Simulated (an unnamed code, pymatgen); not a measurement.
# Which functional gets the lattice constants of ThP right?

ThP (space group Fm3̄m, No. 225), a = 5.832 Å, as measured (Journal of Nuclear Materials 39, 303 (1971)). The cell and the atoms were relaxed at zero pressure with three functionals in the unnamed code.

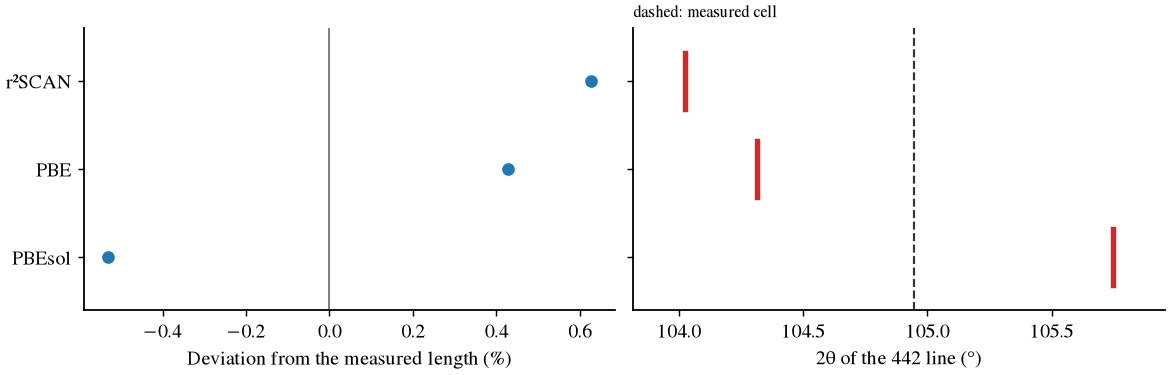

PBE comes closest to the measured volume (+1.3 %); PBEsol gives the smallest cell (−1.6 %) and r²SCAN the largest (+1.9 %). In a powder pattern that matters: with Cu Kα radiation (1.5418 Å) the (442) line stands at 104.95° for the measured cell and between 104.02° and 105.75° for the computed ones, a smaller cell giving the larger angle. The computed cells leave out thermal expansion and zero-point motion, which usually make a real cell slightly larger; the temperature of the measurement isn't recorded.

| functional | a (Å) | volume (%) |
| --- | --- | --- |
| measured | 5.832 |  |
| PBEsol | 5.801 | −1.6 |
| PBE | 5.857 | +1.3 |
| r²SCAN | 5.869 | +1.9 |

Measured cost of the runs behind these results (ThP), all on 2 threads of Intel Xeon 6975P-C (Granite Rapids), shared host:

| program | run | level | atoms | k-mesh | cutoff | wall time |
| --- | --- | --- | --- | --- | --- | --- |
| pymatgen | X-ray powder pattern | – | – | – | – | 1.3 s |
| unnamed code | cell relaxation | PBEsol | 2 | 10×10×10 | 420 eV | 3.8 s |
| unnamed code | cell relaxation | r2SCAN | 2 | 10×10×10 | 500 eV | 6.6 s |
| unnamed code | cell relaxation | PBE | 2 | 10×10×10 | 420 eV | 2.5 s |
